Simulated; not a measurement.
**Geometry relaxation of C₂H₇Cl₄NSn**

C₂H₇Cl₄NSn, computed with RKS PBE0-D4/def2-SVP.

The input holds or restrains some coordinates. Figures and captions count atoms from 1; the log counts them from 0 in places.

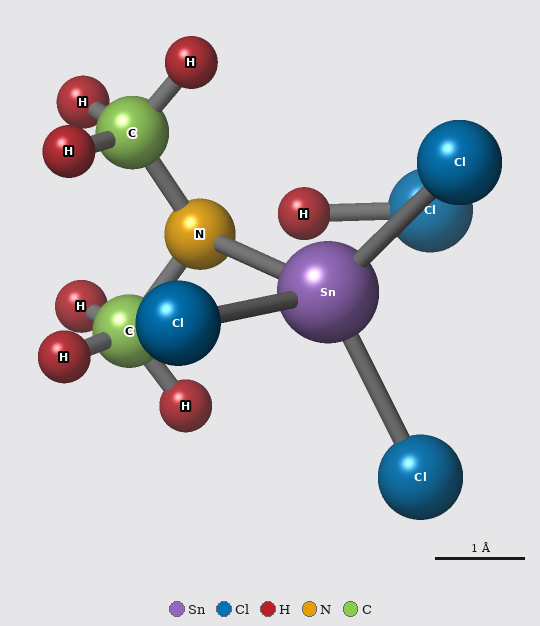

Figure 1. The input geometry (ball-and-stick view, seen at an oblique angle). Sticks mark near contacts. Bond lengths as drawn: Cl–H 1.45 Å, Cl–Sn 2.36 to 2.39 Å, C–H 1.09 to 1.10 Å, C–N 1.43 Å and N–Sn 2.41 Å.

**Input file**
```yaml
crystal:
  periodic: [false, false, false]
  atoms:
    - {symbol: Sn, position_ang: [-0.671900, -0.758600, 1.571100]}
    - {symbol: Cl, position_ang: [2.297000, -1.471800, 0.871700]}
    - {symbol: Cl, position_ang: [-1.299100, -3.031600, 1.513400]}
    - {symbol: Cl, position_ang: [0.018600, -0.237100, 3.767100]}
    - {symbol: Cl, position_ang: [-2.733800, 0.420100, 1.347900]}
    - {symbol: H, position_ang: [1.532500, -0.598900, 0.004500]}
    - {symbol: N, position_ang: [0.386000, 0.123500, -0.404500]}
    - {symbol: C, position_ang: [0.479000, 1.550800, -0.347200]}
    - {symbol: C, position_ang: [-0.266800, -0.351300, -1.587200]}
    - {symbol: H, position_ang: [-0.506100, 2.027900, -0.394300]}
    - {symbol: H, position_ang: [0.980900, 1.844200, 0.573900]}
    - {symbol: H, position_ang: [1.066600, 1.912400, -1.196700]}
    - {symbol: H, position_ang: [-0.324300, -1.438600, -1.557200]}
    - {symbol: H, position_ang: [-1.273800, 0.066200, -1.696300]}
    - {symbol: H, position_ang: [0.315100, -0.057300, -2.466300]}
basis:
  gaussian: {orbitals: def2-SVP}
hamiltonian: {xc: pbe0, dispersion: d4}
relax: {f_tol: 0.04, max_steps: 150, escape_saddle: false, constraints: [{distance: [0, 6]}, {distance: [1, 5]}, {distance: [0, 1]}, {distance: [5, 6]}]}
```

Hardware: 4 CPU threads and a GPU, shared host.

Command:
```bash
dft run in.yaml --threads 4 --pin off --events-out ev --progress --plain --max-ram 66560MiB --backend cuda --devices 0, --max-vram 37GiB
```

**Log**
```
Functional definition: PBE0
  name "PBE0"
  cite "Adamo & Barone, J. Chem. Phys. 110, 6158 (1999) doi:10.1063/1.478522"
  cite "Perdew, Burke & Ernzerhof, Phys. Rev. Lett. 77, 3865 (1996) doi:10.1103/PhysRevLett.77.3865"
  parent pbe
  parameter a = 0.25
  parameter kappa = 0.804
  parameter beta = 0.06672455060314922
  exchange = (1 - a)*pbe_x(kappa = kappa, mu = beta*pi^2/3) + a*exact_x
  correlation = pbe_c(beta = beta)
1926 factors; integrals over basis functions are off by at most 3.2e-4 eV
mean field evaluation 1: about -59557.4055 eV, gradient 5.2e1 eV
mean field evaluation 2: about -59542.7576 eV, gradient 8.9e1 eV
mean field evaluation 4: about -59564.5162 eV, gradient 5.1e0 eV
mean field evaluation 8: about -59564.6467 eV, gradient 6.7e-1 eV
mean field evaluation 16: about -59564.6481 eV, gradient 2.9e-4 eV
mean field -59564.64807038 eV, -2188.9604422177 hartree, gradient 2.7e-5 eV, S^2 0.000000; 0 other end points of the search recorded, 0 dependent functions left out
the calculation of the forces begins
reference -59564.64810333 eV, -2188.9604434289 hartree; 58, 58 occupied and 117, 117 virtual orbitals, 1926 factors
relax step   1: F+E_penalty+E_count = -59565.14311047 eV  Δ(F+E_penalty+E_count) = +0.000e0 eV  max|allowed force component| = 5.859e-1 eV/Å  Δτ_max = 0.0000 Å  (31 SCF iters, accepted)
  distance Sn 0 - N 6 held at 2.408370 Å   reaction = +1.4648e0 eV/Å
  distance Cl 1 - H 5 held at 1.448603 Å   reaction = -3.6195e-1 eV/Å
  distance Sn 0 - Cl 1 held at 3.132440 Å   reaction = +1.7012e-1 eV/Å
  distance H 5 - N 6 held at 1.415488 Å   reaction = +8.2184e-1 eV/Å
these checks for a lower state are left out or cut short: starts, cluster_reference, orbital_swaps, neighbouring_geometries, increment
1926 factors; integrals over basis functions are off by at most 3.3e-4 eV
mean field -59564.73193644 eV, -2188.9635242388 hartree, gradient 2.7e-5 eV, S^2 0.000000; 0 other end points of the search recorded, 0 dependent functions left out
the calculation of the forces begins
reference -59564.73196923 eV, -2188.9635254439 hartree; 58, 58 occupied and 117, 117 virtual orbitals, 1926 factors
relax step   2: F+E_penalty+E_count = -59565.23807729 eV  Δ(F+E_penalty+E_count) = -9.497e-2 eV  max|allowed force component| = 1.411e-1 eV/Å  Δτ_max = 0.1590 Å  (32 SCF iters, accepted)
  distance Sn 0 - N 6 held at 2.408370 Å   reaction = +2.0971e0 eV/Å
  distance Cl 1 - H 5 held at 1.448603 Å   reaction = -5.2992e-1 eV/Å
  distance Sn 0 - Cl 1 held at 3.132440 Å   reaction = +3.9505e-1 eV/Å
  distance H 5 - N 6 held at 1.415488 Å   reaction = +5.7336e-1 eV/Å
these checks for a lower state are left out or cut short: starts, cluster_reference, orbital_swaps, neighbouring_geometries, increment
1926 factors; integrals over basis functions are off by at most 3.4e-4 eV
mean field evaluation 32: about -59564.7379 eV, gradient 1.2e-5 eV
mean field -59564.73788617 eV, -2188.9637428871 hartree, gradient 1.2e-5 eV, S^2 0.000000; 0 other end points of the search recorded, 0 dependent functions left out
the calculation of the forces begins
reference -59564.73791898 eV, -2188.9637440932 hartree; 58, 58 occupied and 117, 117 virtual orbitals, 1926 factors
relax step   3: F+E_penalty+E_count = -59565.24260705 eV  Δ(F+E_penalty+E_count) = -4.530e-3 eV  max|allowed force component| = 5.868e-2 eV/Å  Δτ_max = 0.0393 Å  (32 SCF iters, accepted)
  distance Sn 0 - N 6 held at 2.408370 Å   reaction = +1.9883e0 eV/Å
  distance Cl 1 - H 5 held at 1.448603 Å   reaction = -5.5931e-1 eV/Å
  distance Sn 0 - Cl 1 held at 3.132440 Å   reaction = +3.7200e-1 eV/Å
  distance H 5 - N 6 held at 1.415488 Å   reaction = +5.3130e-1 eV/Å
these checks for a lower state are left out or cut short: starts, cluster_reference, orbital_swaps, neighbouring_geometries, increment
1926 factors; integrals over basis functions are off by at most 3.4e-4 eV
mean field -59564.73764346 eV, -2188.9637339679 hartree, gradient 1.2e-5 eV, S^2 0.000000; 0 other end points of the search recorded, 0 dependent functions left out
the calculation of the forces begins
reference -59564.73767628 eV, -2188.9637351742 hartree; 58, 58 occupied and 117, 117 virtual orbitals, 1926 factors
relax step   4: F+E_penalty+E_count = -59565.24258678 eV  Δ(F+E_penalty+E_count) = +2.028e-5 eV  max|allowed force component| = 1.191e-1 eV/Å  Δτ_max = 0.0370 Å  (33 SCF iters, rejected (line search))
  distance Sn 0 - N 6 held at 2.408370 Å   reaction = +2.0002e0 eV/Å
  distance Cl 1 - H 5 held at 1.448603 Å   reaction = -5.4311e-1 eV/Å
  distance Sn 0 - Cl 1 held at 3.132440 Å   reaction = +3.6044e-1 eV/Å
  distance H 5 - N 6 held at 1.415488 Å   reaction = +5.6965e-1 eV/Å
these checks for a lower state are left out or cut short: starts, cluster_reference, orbital_swaps, neighbouring_geometries, increment
1926 factors; integrals over basis functions are off by at most 3.4e-4 eV
mean field -59564.73971710 eV, -2188.9638101729 hartree, gradient 1.1e-5 eV, S^2 0.000000; 0 other end points of the search recorded, 0 dependent functions left out
the calculation of the forces begins
reference -59564.73974994 eV, -2188.9638113796 hartree; 58, 58 occupied and 117, 117 virtual orbitals, 1926 factors
relax step   5: F+E_penalty+E_count = -59565.24402256 eV  Δ(F+E_penalty+E_count) = -1.416e-3 eV  max|allowed force component| = 2.499e-2 eV/Å  Δτ_max = 0.0180 Å  (34 SCF iters, accepted)
  distance Sn 0 - N 6 held at 2.408370 Å   reaction = +1.9624e0 eV/Å
  distance Cl 1 - H 5 held at 1.448603 Å   reaction = -5.6386e-1 eV/Å
  distance Sn 0 - Cl 1 held at 3.132440 Å   reaction = +3.7071e-1 eV/Å
  distance H 5 - N 6 held at 1.415488 Å   reaction = +5.2339e-1 eV/Å
1926 factors; integrals over basis functions are off by at most 3.4e-4 eV
mean field evaluation 64: about -59564.7397 eV, gradient 3.2e-4 eV
```

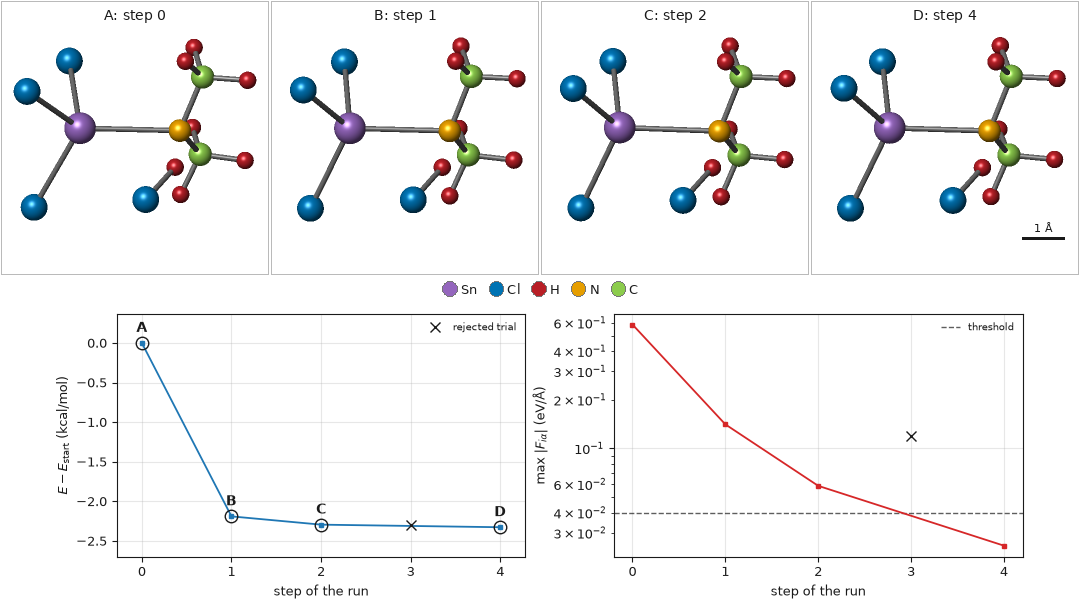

Figure 2. Frames of the restrained relaxation (ball-and-stick view, seen at a tilt) above the curves, on which the letters mark them (the first geometry is step 0 here and step 1 in the log).

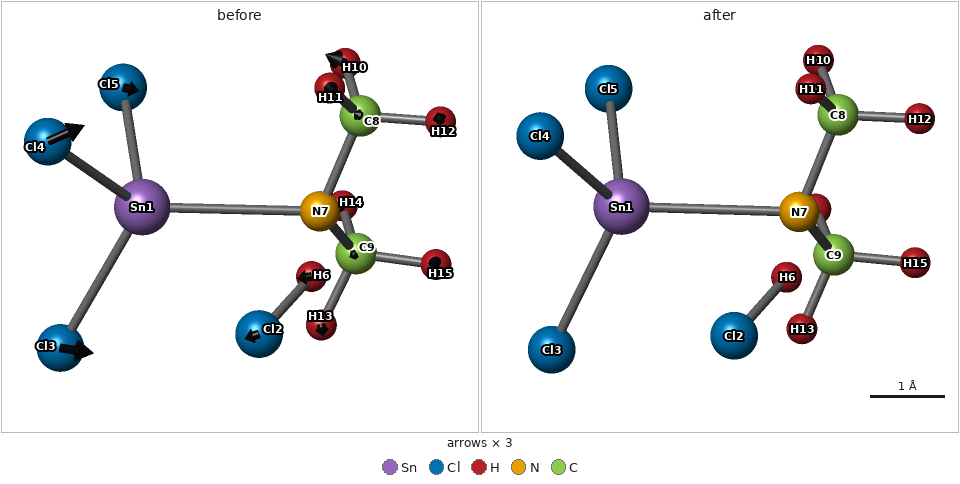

Figure 3. Before (left) and after (right) the restrained relaxation, at one scale (ball-and-stick view, seen at a tilt). The black arrows give the displacements, magnified 3 times. The energy falls by 2.33 kcal/mol in 4 geometry steps. Largest force component left free by the constraints: 0.59 eV/Å at the start, 0.025 eV/Å at the end. The line search rejected the trial step at point 3 (counted from 0) and went back. The atom that moves furthest after the best rigid fit is Cl4 (0.18 Å). Largest moves by element: Cl 0.18 Å, H 0.11 Å, C 0.04 Å, Sn 0.03 Å, N 0.02 Å. Among the contacts that change: Sn1–Cl3 2.359 → 2.319 Å, Sn1–Cl5 2.385 → 2.352 Å, N7–C8 1.431 → 1.446 Å, C8–H11 1.089 → 1.100 Å. Among the angles that change: Cl3–Sn1–Cl4 108.3° → 115.7°, Cl4–Sn1–N7 123.6° → 118.6°, Cl3–Sn1–N7 116.7° → 112.8°. (Atoms are counted from 1 in the order of the input.)

```
mean field -59564.73971710 eV, -2188.9638101729 hartree, gradient 1.1e-5 eV, S^2 0.000000; 1 other end points of the search recorded, 0 dependent functions left out
the calculation of the forces begins
reference -59564.73974994 eV, -2188.9638113796 hartree; 58, 58 occupied and 117, 117 virtual orbitals, 1926 factors
Total energy: -59565.24405539 eV, -2188.9823442632 hartree
Atom 0 at    -0.697196    -0.758107     1.569158 Å, force     1.239105     0.633458    -1.677681 eV/Å
Atom 1 at     2.270746    -1.518890     0.917459 Å, force    -0.063050    -0.263397     0.413710 eV/Å
Atom 2 at    -1.259063    -2.998399     1.362906 Å, force     0.002070    -0.001964     0.001970 eV/Å
Atom 3 at     0.074130    -0.102079     3.654100 Å, force     0.005064     0.002058    -0.006029 eV/Å
Atom 4 at    -2.704481     0.432242     1.278200 Å, force     0.006160    -0.017022    -0.005524 eV/Å
Atom 5 at     1.510801    -0.633746     0.058707 Å, force    -0.708205     0.624436    -0.492108 eV/Å
Atom 6 at     0.396395     0.113996    -0.391388 Å, force    -0.479769    -0.996453     1.752299 eV/Å
Atom 7 at     0.480568     1.555118    -0.307901 Å, force    -0.002609     0.024989     0.008108 eV/Å
Atom 8 at    -0.280833    -0.379893    -1.570923 Å, force    -0.006586     0.004122    -0.011975 eV/Å
Atom 9 at    -0.513660     2.036399    -0.281615 Å, force     0.008387     0.002640     0.000690 eV/Å
Atom 10 at     1.043972     1.847369     0.591057 Å, force     0.001971    -0.004309    -0.003295 eV/Å
Atom 11 at     1.021478     1.942566    -1.190432 Å, force    -0.003931    -0.010596     0.002303 eV/Å
Atom 12 at    -0.289078    -1.480102    -1.567917 Å, force     0.002354     0.004556     0.006943 eV/Å
Atom 13 at    -1.319540    -0.011331    -1.649837 Å, force     0.003996    -0.003268     0.000224 eV/Å
Atom 14 at     0.265662    -0.045244    -2.471674 Å, force    -0.004957     0.000750     0.010365 eV/Å
Dipole moment:    -0.206229     0.509987    -0.624208 e Å
```

**Trajectory as extended XYZ (Å, eV, eV/Å), 5 frames, from step=1 to step=5**
```
15
Properties=species:S:1:pos:R:3:forces:R:3 step=1 energy=-59565.14311
Sn   -0.6719   -0.7586    1.5711    0.7170   0.2996  -0.9525
Cl    2.2970   -1.4718    0.8717   -0.0562  -0.2739   0.4436
Cl   -1.2991   -3.0316    1.5134    0.1968   0.4971  -0.1409
Cl    0.0186   -0.2371    3.7671   -0.0623  -0.0142  -0.5859
Cl   -2.7338    0.4201    1.3479    0.4344  -0.1712  -0.0496
H     1.5325   -0.5989    0.0045   -0.8299   0.5595  -0.3481
N     0.3860    0.1235   -0.4045   -0.0682  -1.1064   1.7459
C     0.4790    1.5508   -0.3472   -0.1165   0.0875   0.2396
C    -0.2668   -0.3513   -1.5872   -0.2102  -0.1813   0.0902
H    -0.5061    2.0279   -0.3943   -0.2580   0.2000   0.0354
H     0.9809    1.8442    0.5739    0.2043   0.2376   0.2764
H     1.0666    1.9124   -1.1967    0.2181   0.1136  -0.2703
H    -0.3243   -1.4386   -1.5572   -0.0597  -0.3906  -0.1212
H    -1.2738    0.0662   -1.6963   -0.3143   0.0576  -0.0730
H     0.3151   -0.0573   -2.4663    0.2046   0.0851  -0.2896
15
Properties=species:S:1:pos:R:3:forces:R:3 step=2 energy=-59565.23808
Sn   -0.6914   -0.7635    1.5611    1.3560   0.6354  -1.6791
Cl    2.2863   -1.5001    0.9261   -0.0839  -0.2563   0.3969
Cl   -1.2571   -2.9991    1.3635   -0.0222  -0.0655  -0.0251
Cl    0.0743   -0.1474    3.6544    0.0159   0.0453   0.0737
Cl   -2.6702    0.4494    1.2448   -0.1411   0.0422   0.0071
H     1.5135   -0.6268    0.0667   -0.6611   0.6169  -0.5297
N     0.4021    0.1181   -0.3953   -0.5103  -1.1296   1.9652
C     0.4761    1.5561   -0.3111    0.0095   0.0522  -0.0632
C    -0.2895   -0.3800   -1.5599    0.0457   0.0601  -0.1078
H    -0.5196    2.0319   -0.3059   -0.0332   0.0186   0.0229
H     1.0240    1.8566    0.5922    0.0373   0.0052   0.0510
H     1.0275    1.9387   -1.1869    0.0321   0.0453  -0.0468
H    -0.3184   -1.4772   -1.5451    0.0037  -0.0802   0.0075
H    -1.3184    0.0093   -1.6414   -0.0603   0.0032   0.0090
H     0.2606   -0.0662   -2.4634    0.0120   0.0071  -0.0816
15
Properties=species:S:1:pos:R:3:forces:R:3 step=3 energy=-59565.24261
Sn   -0.6907   -0.7473    1.5766    1.2276   0.5653  -1.7393
Cl    2.2736   -1.5166    0.9182   -0.0567  -0.2494   0.4227
Cl   -1.2536   -2.9851    1.3587   -0.0085  -0.0260   0.0063
Cl    0.0730   -0.1122    3.6690    0.0133   0.0196   0.0078
Cl   -2.6944    0.4441    1.2749   -0.0096   0.0007   0.0072
H     1.5127   -0.6342    0.0575   -0.7136   0.6081  -0.4996
N     0.3961    0.1092   -0.3946   -0.4652  -0.9700   1.8113
C     0.4750    1.5496   -0.3059    0.0209   0.0587  -0.0585
C    -0.2805   -0.3813   -1.5750   -0.0259  -0.0080  -0.0069
H    -0.5207    2.0281   -0.2844    0.0086   0.0004   0.0068
H     1.0340    1.8439    0.5949    0.0075  -0.0106   0.0075
H     1.0186    1.9390   -1.1860   -0.0057   0.0071   0.0066
H    -0.2931   -1.4814   -1.5749    0.0058   0.0032   0.0155
H    -1.3178   -0.0088   -1.6542    0.0020  -0.0051  -0.0012
H     0.2678   -0.0472   -2.4749   -0.0005   0.0061   0.0137
15
Properties=species:S:1:pos:R:3:forces:R:3 step=4 energy=-59565.24259 accepted=F
Sn   -0.6940   -0.7481    1.5707    1.2290   0.5773  -1.7352
Cl    2.2613   -1.5387    0.8974   -0.0586  -0.2728   0.4111
Cl   -1.2523   -2.9901    1.3879   -0.0077  -0.0235   0.0015
Cl    0.0799   -0.0819    3.6490    0.0160   0.0220   0.0169
Cl   -2.7052    0.4288    1.2600   -0.0045  -0.0009   0.0075
H     1.5042   -0.6483    0.0417   -0.6884   0.6898  -0.4413
N     0.3965    0.1175   -0.3944   -0.4879  -1.1462   1.7455
C     0.4760    1.5554   -0.2974    0.0309   0.0761  -0.0459
C    -0.2761   -0.3800   -1.5758   -0.0454   0.0537   0.0376
H    -0.5190    2.0341   -0.2718   -0.0053   0.0106   0.0045
H     1.0342    1.8385    0.6075    0.0072   0.0120   0.0016
H     1.0208    1.9536   -1.1727   -0.0018  -0.0022  -0.0001
H    -0.2785   -1.4799   -1.5709    0.0054  -0.0053   0.0062
H    -1.3167   -0.0173   -1.6552   -0.0018  -0.0037  -0.0083
H     0.2688   -0.0437   -2.4760    0.0127   0.0129  -0.0015
15
Properties=species:S:1:pos:R:3:forces:R:3 step=5 energy=-59565.24402
Sn   -0.6972   -0.7581    1.5692    1.2391   0.6335  -1.6777
Cl    2.2707   -1.5189    0.9175   -0.0630  -0.2634   0.4137
Cl   -1.2591   -2.9984    1.3629    0.0021  -0.0020   0.0020
Cl    0.0741   -0.1021    3.6541    0.0051   0.0021  -0.0060
Cl   -2.7045    0.4322    1.2782    0.0062  -0.0170  -0.0055
H     1.5108   -0.6337    0.0587   -0.7082   0.6244  -0.4921
N     0.3964    0.1140   -0.3914   -0.4798  -0.9965   1.7523
C     0.4806    1.5551   -0.3079   -0.0026   0.0250   0.0081
C    -0.2808   -0.3799   -1.5709   -0.0066   0.0041  -0.0120
H    -0.5137    2.0364   -0.2816    0.0084   0.0026   0.0007
H     1.0440    1.8474    0.5911    0.0020  -0.0043  -0.0033
H     1.0215    1.9426   -1.1904   -0.0039  -0.0106   0.0023
H    -0.2891   -1.4801   -1.5679    0.0024   0.0046   0.0069
H    -1.3195   -0.0113   -1.6498    0.0040  -0.0033   0.0002
H     0.2657   -0.0452   -2.4717   -0.0050   0.0008   0.0104
```

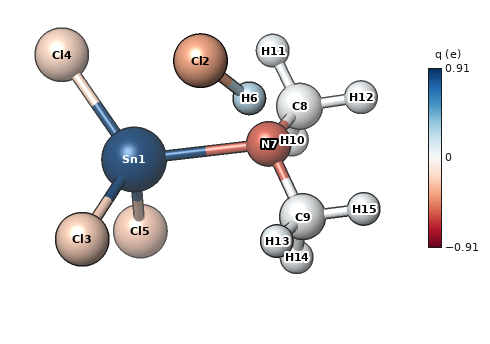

Figure 4. Mulliken charges, as the colour of each atom (ball-and-stick view, seen at a tilt; atoms are numbered from 1 in the order of the input). By element: Sn +0.87, Cl −0.35 to −0.21, H +0.06 to +0.26, N −0.56 and C +0.03 e.

**Results in brief**

| quantity | value |
| --- | --- |
| outcome | converged under the restraints of the input |
| total energy | −59565.2441 eV |
| mean-field energy | −59564.7397 eV |
| dispersion energy | −0.5043 eV |
| SCF solution under orbital rotations | stable |
| largest force (length of the vector) at the end, held atoms and coordinates included | 2.180 eV/Å |
| dipole moment | 4.00 D |
| wall time | 38 s (CPU time 48 s) |
| peak memory | 0.96 GiB |

Hardware used: one NVIDIA H100 GPU, with 4 threads of AMD EPYC 7R13. The machine and GPU were shared, and the program was a development build.
